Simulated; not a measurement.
# MoSi₂ seen along its three axes

MoSi₂ (space group P6₂22, No. 180), with a = 4.575 Å and c = 6.568 Å. The picture shows the structure after relaxing cell and atoms with PBEsol.

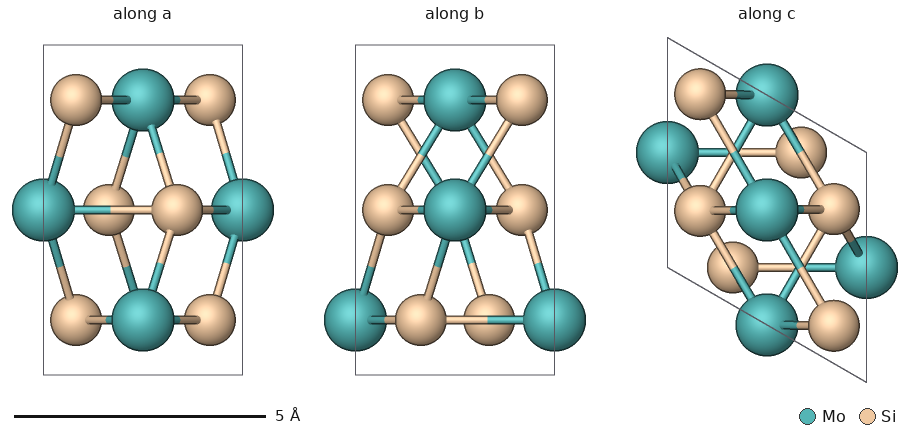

Down c the outline of the cell is a rhombus with angles of 60° and 120°, 4.57 Å on a side. The other two views show the cell's height c = 6.57 Å.

Cost of the run (cell relaxation, PBEsol, Si2Mo, 9 atoms, k-mesh 9×9×6, cutoff 1088.5 eV): 44 s of wall time on 8 threads of Arm Neoverse V2, shared host.
